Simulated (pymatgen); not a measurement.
# Ba₃NaIr₂O₉: neutron powder diffraction

Ba₃NaIr₂O₉ is hexagonal, space group P6₃/mmc (No. 194). This is a computed pattern, not a measured one: kinematic neutron intensities for neutrons of 1.225 Å from 10° to 45°, with the atoms at rest, nuclear scattering alone. Lines under 0.5 % of the strongest are left out.

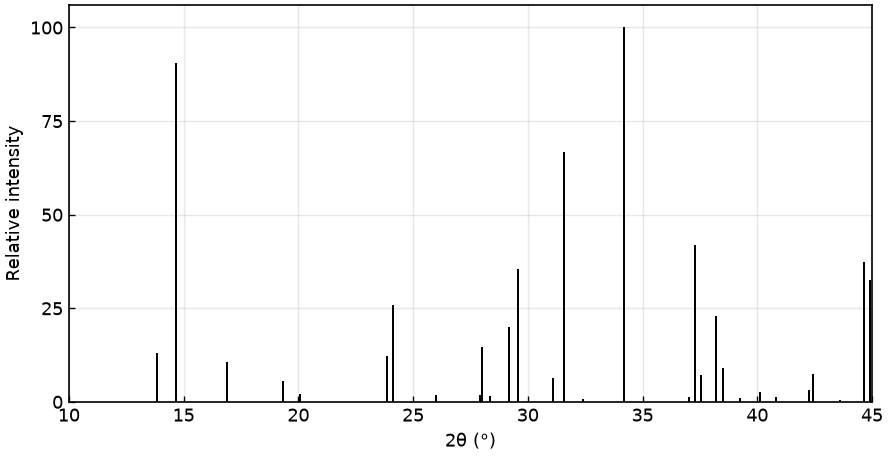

## Exercises

1. What d belongs to the highest line, at 2θ = 34.17°?
2. Where would the line at 24.11° stand with neutrons of 2.4 Å?
3. (110) stands at 24.11° and (006) at 29.17°. What are a and c of this hexagonal cell?

## Answers

1. d = λ / (2 sin θ) = 1.2250 / (2 × sin 17.085°) = 2.085 Å; the planes are (204).
2. The spacing stays at 2.933 Å, so sin θ = 2.4 / (2 × 2.933) = 0.4091 and 2θ = 48.3°.
3. (110) gives a = d√(4(h² + hk + k²)/3) = 2.933 × 2.000 = 5.87 Å; (006) gives c = 6d = 6 × 2.433 = 14.60 Å.

Cost of the run (pymatgen, neutron powder pattern, Ba3NaIr2O9): 1.2 s of wall time on 1 thread of Arm Neoverse V2, shared host.
